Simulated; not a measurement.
# How the lattice of Cu takes up heat

Copper (Cu, space group Fm3̄m, No. 225); a = 3.518 Å. The phonons behind the curve were computed with LDA from force constants that density-functional perturbation theory gave on 4 × 4 × 4 wavevectors, at the computed lattice constants.

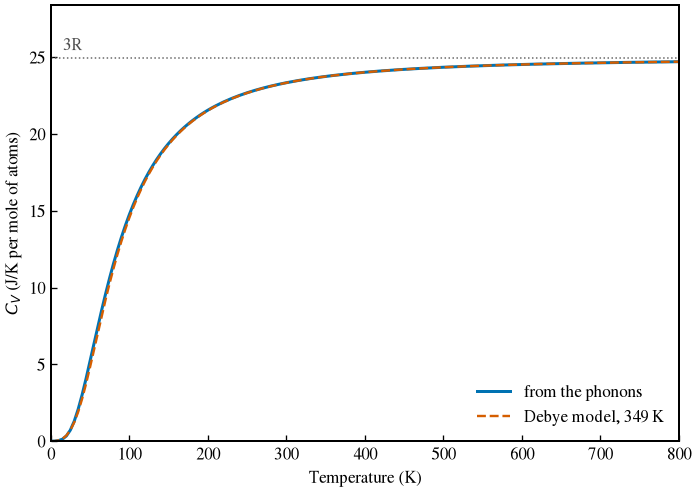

At 300 K the heat capacity is 23.3 J/K per mole of atoms, 94 % of the classical 3R = 24.9. It passes half of the classical value at 85 K. The highest phonon frequency is 273 cm⁻¹, which corresponds to 392 K: far below that temperature the stiffest modes are hardly excited. The dashed line is a Debye model with 349 K, taken from the second moment of the spectrum. It departs most near 60 K, where it is 0.4 J/K lower than the sum over the computed modes. The calculation is harmonic and at constant volume, so a measured heat capacity at constant pressure lies somewhat higher at high temperature.

Cost of the run (DFPT phonons, LDA, Cu, 1 atom, k-mesh 20×20×20, cutoff 420 eV, q-mesh 4×4×4): 92 s of wall time on 8 threads of Arm Neoverse V1, shared host.
